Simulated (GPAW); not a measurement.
# CaS with and without local fields

Oldhamite (CaS), cubic, space group Fm3̄m (No. 225), a = 5.686 Å. The response was computed with LDA in GPAW, with local fields in the random-phase approximation (RPA), on a mesh of 16 × 16 × 16 k-points, with Lorentzian lines of 0.20 eV full width, widened afterwards by a Gaussian of 0.29 eV to dampen the ripples of the k-mesh.

An outer field makes the electrons answer unevenly within the cell, and that unevenness acts back on them. Leaving it out gives the dashed curve.

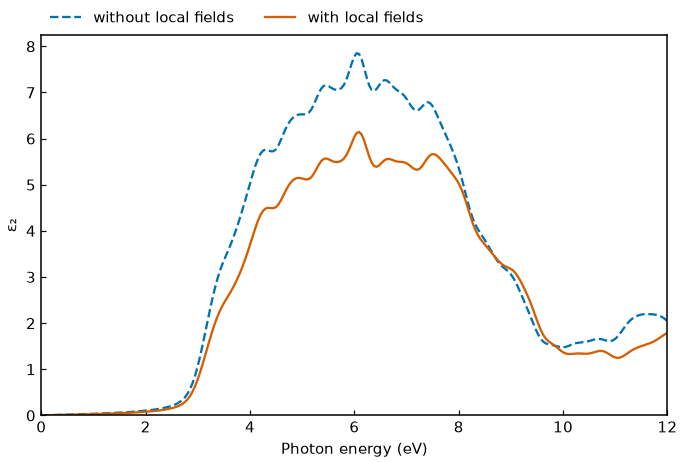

Local fields take the electrons' dielectric constant ε∞ from 5.66 to 4.83, a change of −14.7 %. Over the range shown they shrink the area under ε₂ by 18 %. The tallest peak of ε₂ stays near 6.1 eV while its height goes from 7.85 to 6.15.

Weak waves in the curves can still stem from the k-mesh. The attraction between electron and hole is left out; it would move strength to lower energies. The smallest gap of all, 2.20 eV on the mesh, is indirect; the weak absorption that sets in there needs phonons and is missing here. LDA as a rule gives too small gaps, so direct absorption probably starts at a higher energy in the real crystal.

Wall times in the study that this comes from, which may hold more runs than are used here (GPAW, LDA, CaS, 2 atoms, cutoff 250 eV), all on 1 thread of Intel Xeon Platinum 8259CL at 2.50GHz (Skylake/Cascade Lake), shared host:

| run | k-mesh | local-field cutoff | wall time |
| --- | --- | --- | --- |
| SCF | 7×7×7 | – | 3.7 s |
| states at fixed density | 16×16×16 | – | 44 s |
| dielectric function | 16×16×16 | 60 eV | 11 s |

Each time is that of one step. Some steps read the files of earlier runs, which need not all be listed here.
